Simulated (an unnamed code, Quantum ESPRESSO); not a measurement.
# Quantum ESPRESSO and the unnamed code on the carriers of MgO

How far can the band-edge numbers of MgO be trusted? Compute them twice, with different programs.

Program: Quantum ESPRESSO 7.5 and the unnamed code. Level of theory: DFT PBEsol, scalar-relativistic, plane waves, PseudoDojo norm-conserving pseudopotentials. Results are calculated unless marked as measured.

## (1) Starting point

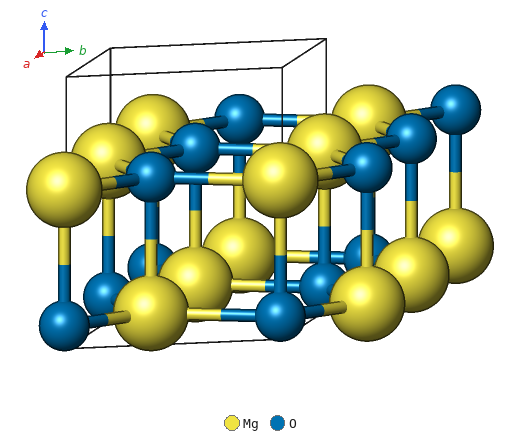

The starting structure, seen slightly off an axis (magnesium yellow, oxygen blue). 3×2×1 cells are drawn.

## (2) Ground state, Quantum ESPRESSO

The self-consistent density of the unstrained cell, on which its band runs build.

The input, scf.in:

```
&CONTROL
  calculation = 'scf'
  prefix      = 'x'
  outdir      = './tmp'
  pseudo_dir  = './pseudo'
  tprnfor     = .true.
  tstress     = .true.
/
&SYSTEM
  ibrav       = 0
  nat         = 4
  ntyp        = 2
  ecutwfc     = 84.0
  occupations = 'fixed'
  nbnd        = 18
/
&ELECTRONS
  conv_thr         = 1.0d-12
  mixing_beta      = 0.7
  electron_maxstep = 100
/
ATOMIC_SPECIES
 Mg     24.3050  Mg.upf
 O      15.9990  O.upf
CELL_PARAMETERS angstrom
     3.492436128    0.000000000    0.000000000
    -1.746218064    3.024538408    0.000000000
     0.000000000    0.000000000    4.194192828
ATOMIC_POSITIONS crystal
 Mg     0.666666667   0.333333333   0.750000000
 Mg     0.333333333   0.666666667   0.250000000
 O      0.666666667   0.333333333   0.250000000
 O      0.333333333   0.666666667   0.750000000
K_POINTS automatic
 9 9 6 0 0 0
```

Started as:

```sh
> OMP_NUM_THREADS=1 mpirun -n 4 pw.x -nk 4 -in scf.in > scf.out
```

The log of the run:

```text
Program PWSCF v.7.5

     This program is part of the open-source Quantum ESPRESSO suite
     for quantum simulation of materials; please cite
         "P. Giannozzi et al., J. Phys.:Condens. Matter 21 395502 (2009);
         "P. Giannozzi et al., J. Phys.:Condens. Matter 29 465901 (2017);
         "P. Giannozzi et al., J. Chem. Phys. 152 154105 (2020);
     in publications or presentations arising from this work. More details at

     Message from routine setup:
     using ibrav=0 with symmetry is DISCOURAGED, use correct ibrav instead

     G-vector sticks info
     --------------------
     sticks:   dense  smooth     PW     G-vecs:    dense   smooth      PW
     Sum        1015    1015    301                31061    31061    4945

     Using Slab Decomposition

     bravais-lattice index     =            0
     lattice parameter (alat)  =       6.5997  a.u.
     unit-cell volume          =     298.9734 (a.u.)^3
     number of atoms/cell      =            4
     number of atomic types    =            2
     number of electrons       =        32.00
     number of Kohn-Sham states=           18
     kinetic-energy cutoff     =      84.0000  Ry
     charge density cutoff     =     336.0000  Ry
     scf convergence threshold =      1.0E-12
     mixing beta               =       0.7000
     number of iterations used =            8  plain     mixing
     Exchange-correlation= PBESOL
                           (   1   4  10   8   0   0   0)

     celldm(1)=   6.599748  celldm(2)=   0.000000  celldm(3)=   0.000000
     celldm(4)=   0.000000  celldm(5)=   0.000000  celldm(6)=   0.000000

     crystal axes: (cart. coord. in units of alat)
               a(1) = (   1.000000   0.000000   0.000000 )
               a(2) = (  -0.500000   0.866025   0.000000 )
               a(3) = (   0.000000   0.000000   1.200936 )

     reciprocal axes: (cart. coord. in units 2 pi/alat)
               b(1) = (  1.000000  0.577350 -0.000000 )
               b(2) = (  0.000000  1.154701  0.000000 )
               b(3) = (  0.000000 -0.000000  0.832684 )

     PseudoPot. # 1 for Mg read from file:
     ./pseudo/Mg.upf
     Pseudo is Norm-conserving, Zval = 10.0
     Using radial grid of 1510 points,  4 beta functions with:
                l(1) =   0
                l(2) =   0
                l(3) =   1
                l(4) =   1

     PseudoPot. # 2 for O  read from file:
     ./pseudo/O.upf
     Pseudo is Norm-conserving + core correction, Zval =  6.0
     Using radial grid of  936 points,  5 beta functions with:
                l(1) =   0
                l(2) =   0
                l(3) =   1
                l(4) =   1
                l(5) =   2

     atomic species   valence    mass     pseudopotential
     Mg               10.00    24.30500     Mg( 1.00)
     O                 6.00    15.99900     O ( 1.00)

     24 Sym. Ops., with inversion, found (12 have fractional translation)

   Cartesian axes

     site n.     atom                  positions (alat units)
         1        Mg     tau(   1) = (   0.5000000   0.2886751   0.9007021  )
         2        Mg     tau(   2) = (  -0.0000000   0.5773503   0.3002340  )
         3        O      tau(   3) = (   0.5000000   0.2886751   0.3002340  )
         4        O      tau(   4) = (  -0.0000000   0.5773503   0.9007021  )

     number of k points=    48
                       cart. coord. in units 2pi/alat
        k(    1) = (   0.0000000   0.0000000   0.0000000), wk =   0.0041152
        k(    2) = (   0.0000000   0.0000000   0.1387806), wk =   0.0082305
        k(    3) = (   0.0000000   0.0000000   0.2775612), wk =   0.0082305
        k(    4) = (   0.0000000   0.0000000  -0.4163419), wk =   0.0041152
        k(    5) = (   0.0000000   0.1283001   0.0000000), wk =   0.0246914
        k(    6) = (   0.0000000   0.1283001   0.1387806), wk =   0.0493827
        k(    7) = (   0.0000000   0.1283001   0.2775612), wk =   0.0493827
        k(    8) = (   0.0000000   0.1283001  -0.4163419), wk =   0.0246914
        k(    9) = (   0.0000000   0.2566001   0.0000000), wk =   0.0246914
        k(   10) = (   0.0000000   0.2566001   0.1387806), wk =   0.0493827
        k(   11) = (   0.0000000   0.2566001   0.2775612), wk =   0.0493827
        k(   12) = (   0.0000000   0.2566001  -0.4163419), wk =   0.0246914
        k(   13) = (   0.0000000   0.3849002   0.0000000), wk =   0.0246914
        k(   14) = (   0.0000000   0.3849002   0.1387806), wk =   0.0493827
        k(   15) = (   0.0000000   0.3849002   0.2775612), wk =   0.0493827
        k(   16) = (   0.0000000   0.3849002  -0.4163419), wk =   0.0246914
[...]
k(   41) = (   0.2222222   0.5132002   0.0000000), wk =   0.0493827
        k(   42) = (   0.2222222   0.5132002   0.1387806), wk =   0.0987654
        k(   43) = (   0.2222222   0.5132002   0.2775612), wk =   0.0987654
        k(   44) = (   0.2222222   0.5132002  -0.4163419), wk =   0.0493827
        k(   45) = (   0.3333333   0.5773503   0.0000000), wk =   0.0082305
        k(   46) = (   0.3333333   0.5773503   0.1387806), wk =   0.0164609
        k(   47) = (   0.3333333   0.5773503   0.2775612), wk =   0.0164609
        k(   48) = (   0.3333333   0.5773503  -0.4163419), wk =   0.0082305

     Dense  grid:    31061 G-vectors     FFT dimensions: (  40,  40,  48)

     Initial potential from superposition of free atoms

     starting charge      31.9984, renormalised to      32.0000
     Starting wfcs are   18 randomized atomic wfcs

     per-process dynamical memory:    36.5 Mb

     Self-consistent Calculation

     iteration #  1     ecut=    84.00 Ry     beta= 0.70
     Davidson diagonalization with overlap
     ethr =  1.00E-02,  avg # of iterations =  4.0

     total energy              =    -303.20273444 Ry
     estimated scf accuracy    <       0.95386429 Ry

     iteration #  2     ecut=    84.00 Ry     beta= 0.70
     Davidson diagonalization with overlap
     ethr =  2.98E-03,  avg # of iterations =  2.5

     total energy              =    -303.45429404 Ry
     estimated scf accuracy    <       0.96527174 Ry

     iteration #  3     ecut=    84.00 Ry     beta= 0.70
     Davidson diagonalization with overlap
     ethr =  2.98E-03,  avg # of iterations =  2.1

     total energy              =    -303.62762879 Ry
     estimated scf accuracy    <       0.00487528 Ry

     iteration #  4     ecut=    84.00 Ry     beta= 0.70
     Davidson diagonalization with overlap
     ethr =  1.52E-05,  avg # of iterations =  3.6

     total energy              =    -303.62886030 Ry
     estimated scf accuracy    <       0.00470801 Ry

     iteration #  5     ecut=    84.00 Ry     beta= 0.70
[...]
Davidson diagonalization with overlap
     ethr =  7.41E-07,  avg # of iterations =  2.0

     total energy              =    -303.62932289 Ry
     estimated scf accuracy    <       0.00003147 Ry

     iteration #  7     ecut=    84.00 Ry     beta= 0.70
     Davidson diagonalization with overlap
     ethr =  9.84E-08,  avg # of iterations =  2.0

     total energy              =    -303.62932422 Ry
     estimated scf accuracy    <       0.00000329 Ry

     iteration #  8     ecut=    84.00 Ry     beta= 0.70
     Davidson diagonalization with overlap
     ethr =  1.03E-08,  avg # of iterations =  2.0

     total energy              =    -303.62932495 Ry
     estimated scf accuracy    <          1.9E-09 Ry

     iteration #  9     ecut=    84.00 Ry     beta= 0.70
     Davidson diagonalization with overlap
     ethr =  5.95E-12,  avg # of iterations =  3.1

     total energy              =    -303.62932495 Ry
     estimated scf accuracy    <          1.5E-09 Ry

     iteration # 10     ecut=    84.00 Ry     beta= 0.70
     Davidson diagonalization with overlap
     ethr =  4.73E-12,  avg # of iterations =  2.2

     total energy              =    -303.62932495 Ry
     estimated scf accuracy    <          9.9E-10 Ry

     iteration # 11     ecut=    84.00 Ry     beta= 0.70
     Davidson diagonalization with overlap
     ethr =  3.09E-12,  avg # of iterations =  2.1

     End of self-consistent calculation

          k = 0.0000 0.0000 0.0000 (  3899 PWs)   bands (ev):

   -65.9881 -65.9757 -33.0002 -32.9818 -32.9818 -32.9549 -32.9549 -32.9254
   -10.8294  -9.4215   2.3056   4.2221   4.2221   5.1470   5.1470   5.9421
     9.2474  15.2854

          k = 0.0000 0.0000 0.1388 (  3917 PWs)   bands (ev):

   -65.9873 -65.9766 -32.9958 -32.9799 -32.9799 -32.9567 -32.9567 -32.9310
   -10.7340  -9.5127   2.4297   4.2796   4.2796   5.0807   5.0807   5.4305
     9.7970  14.7714

          k = 0.0000 0.0000 0.2776 (  3881 PWs)   bands (ev):

   -65.9850 -65.9788 -32.9833 -32.9750 -32.9750 -32.9616 -32.9616 -32.9460
   -10.4732  -9.7658   2.8251   4.4399   4.4399   4.4481   4.9026   4.9026
    10.9450  13.6211

          k = 0.0000 0.0000-0.4163 (  3912 PWs)   bands (ev):

   -65.9819 -65.9819 -32.9683 -32.9683 -32.9683 -32.9683 -32.9653 -32.9653
   -10.1178 -10.1178   3.5151   3.5151   4.6667   4.6667   4.6667   4.6667
    12.2734  12.2734

          k = 0.0000 0.1283 0.0000 (  3899 PWs)   bands (ev):

   -65.9877 -65.9760 -32.9981 -32.9832 -32.9828 -32.9573 -32.9547 -32.9272
   -10.7658  -9.4295   2.4019   4.0244   4.1256   4.8409   5.2035   5.8428
     9.7805  15.6044

          k = 0.0000 0.1283 0.1388 (  3900 PWs)   bands (ev):

   -65.9869 -65.9768 -32.9962 -32.9809 -32.9792 -32.9603 -32.9566 -32.9314
   -10.6737  -9.5139   2.4755   4.1206   4.1909   4.6215   5.1238   5.6081
    10.1973  14.9803

          k = 0.0000 0.1283 0.2776 (  3909 PWs)   bands (ev):

   -65.9848 -65.9789 -32.9899 -32.9757 -32.9693 -32.9681 -32.9617 -32.9420
   -10.4225  -9.7502   2.7453   3.9518   4.3738   4.4457   4.9119   5.1983
    11.1709  13.7333

          k = 0.0000 0.1283-0.4163 (  3904 PWs)   bands (ev):

   -65.9818 -65.9818 -32.9796 -32.9796 -32.9687 -32.9687 -32.9556 -32.9556
   -10.0828 -10.0828   3.2650   3.2650   4.6356   4.6356   4.7983   4.7983
    12.3971  12.3971

          k = 0.0000 0.2566 0.0000 (  3887 PWs)   bands (ev):

[...]
10.9087  16.1118

          k = 0.0000 0.2566 0.1388 (  3893 PWs)   bands (ev):

[...]
11.1180  15.2757

          k = 0.0000 0.2566 0.2776 (  3896 PWs)   bands (ev):

[...]
11.7259  13.9074

          k = 0.0000 0.2566-0.4163 (  3892 PWs)   bands (ev):

[...]
12.6796  12.6796

          k = 0.0000 0.3849 0.0000 (  3873 PWs)   bands (ev):

[...]
12.0280  15.3649

          k = 0.0000 0.3849 0.1388 (  3890 PWs)   bands (ev):

[...]
12.0822  14.8692

          k = 0.0000 0.3849 0.2776 (  3887 PWs)   bands (ev):

[...]
12.3482  13.8460

          k = 0.0000 0.3849-0.4163 (  3878 PWs)   bands (ev):

[...]
12.9485  12.9485

          k = 0.0000 0.5132 0.0000 (  3892 PWs)   bands (ev):

[...]
k = 0.0000 0.5132 0.1388 (  3888 PWs)   bands (ev):

[...]
k = 0.0000 0.5132 0.2776 (  3878 PWs)   bands (ev):

[...]
k = 0.0000 0.5132-0.4163 (  3850 PWs)   bands (ev):

[...]
k = 0.1111 0.1925 0.0000 (  3895 PWs)   bands (ev):

[...]
k = 0.1111 0.1925-0.4163 (  3884 PWs)   bands (ev):

[...]
k = 0.1111 0.3208-0.4163 (  3892 PWs)   bands (ev):

[...]
k = 0.1111 0.4491-0.4163 (  3876 PWs)   bands (ev):

[...]
k = 0.1111 0.5774-0.4163 (  3862 PWs)   bands (ev):

[...]
k = 0.2222 0.3849 0.1388 (  3881 PWs)   bands (ev):

[...]
k = 0.2222 0.3849 0.2776 (  3882 PWs)   bands (ev):

[...]
k = 0.2222 0.3849-0.4163 (  3890 PWs)   bands (ev):

[...]
k = 0.2222 0.5132 0.0000 (  3899 PWs)   bands (ev):

[...]
12.9703  15.0701

          k = 0.2222 0.5132 0.1388 (  3879 PWs)   bands (ev):

[...]
13.0481  14.7236

          k = 0.2222 0.5132 0.2776 (  3881 PWs)   bands (ev):

[...]
13.2754  14.1622

          k = 0.2222 0.5132-0.4163 (  3878 PWs)   bands (ev):

[...]
13.6524  13.6524

          k = 0.3333 0.5774 0.0000 (  3900 PWs)   bands (ev):

   -65.9811 -65.9811 -32.9977 -32.9824 -32.9824 -32.9613 -32.9613 -32.9560
    -9.8515  -9.8515   2.3098   3.7561   3.7561   4.1335   4.1335   5.0512
    13.0959  14.8241

          k = 0.3333 0.5774 0.1388 (  3891 PWs)   bands (ev):

   -65.9811 -65.9811 -32.9949 -32.9928 -32.9928 -32.9588 -32.9514 -32.9514
    -9.8315  -9.8315   2.4479   3.1286   3.1286   4.7664   4.7664   4.7963
    13.2030  14.7207

          k = 0.3333 0.5774 0.2776 (  3885 PWs)   bands (ev):

   -65.9811 -65.9811 -33.0053 -33.0053 -32.9872 -32.9664 -32.9399 -32.9399
    -9.7910  -9.7910   2.5555   2.5555   2.8481   4.1766   5.3507   5.3507
    13.5054  14.3979

          k = 0.3333 0.5774-0.4163 (  3864 PWs)   bands (ev):

   -65.9811 -65.9811 -33.0101 -33.0101 -32.9768 -32.9768 -32.9356 -32.9356
    -9.7705  -9.7705   2.3432   2.3432   3.4605   3.4605   5.5689   5.5689
    13.9419  13.9419

     highest occupied, lowest unoccupied level (ev):     5.9421    9.2474

!    total energy              =    -303.62932495 Ry
     estimated scf accuracy    <          5.1E-13 Ry

     The total energy is the sum of the following terms:
     one-electron contribution =    -181.80860221 Ry
     hartree contribution      =      96.92021774 Ry
     xc contribution           =     -48.10867141 Ry
     ewald contribution        =    -170.63226907 Ry

     convergence has been achieved in  11 iterations

     Forces acting on atoms (cartesian axes, Ry/au):

     atom    1 type  1   force =     0.00000000    0.00000000    0.00000000
     atom    2 type  1   force =     0.00000000    0.00000000    0.00000000
     atom    3 type  2   force =     0.00000000    0.00000000   -0.00000000
     atom    4 type  2   force =    -0.00000000   -0.00000000    0.00000000

     Total force =     0.000000     Total SCF correction =     0.000000

     Computing stress (Cartesian axis) and pressure

          total   stress  (Ry/bohr**3)                   (kbar)     P=        0.11
   0.00000055   0.00000000   0.00000000            0.08        0.00        0.00
   0.00000000   0.00000055   0.00000000            0.00        0.08        0.00
   0.00000000   0.00000000   0.00000106            0.00        0.00        0.16

     Writing all to output data dir ./tmp/x.save/ :
     XML data file, charge density, pseudopotentials, collected wavefunctions

   JOB DONE.
```

Elapsed: 14 s, on 4 MPI ranks of Arm Neoverse V1, shared host; peak memory 0.08 GiB.

This step gave:

```yaml
free_energy: -4131.0874 eV
energy_per_atom: -1032.7719 eV
volume_per_atom: 11.08 Å³
pressure: 0.01067 GPa
gap_on_the_ground_state_mesh: 3.305 eV
```

At this level the gap is 3.31 eV on the k-mesh of the self-consistent run, which can miss the band edges.

(Part 1 of 4 ends here.)

[Launcher and loader lines and one remark on files are left out of these logs.]

[Logs are printed without paths, hosts, clocks, repeated set-up lines and the standing remarks that a program may print on its own settings, such as how far it seeks lower states.]

[Hosts, paths, dates, database ids (printed as entryN), source tags and the programs' standing remarks are cut or masked in the printed files.]
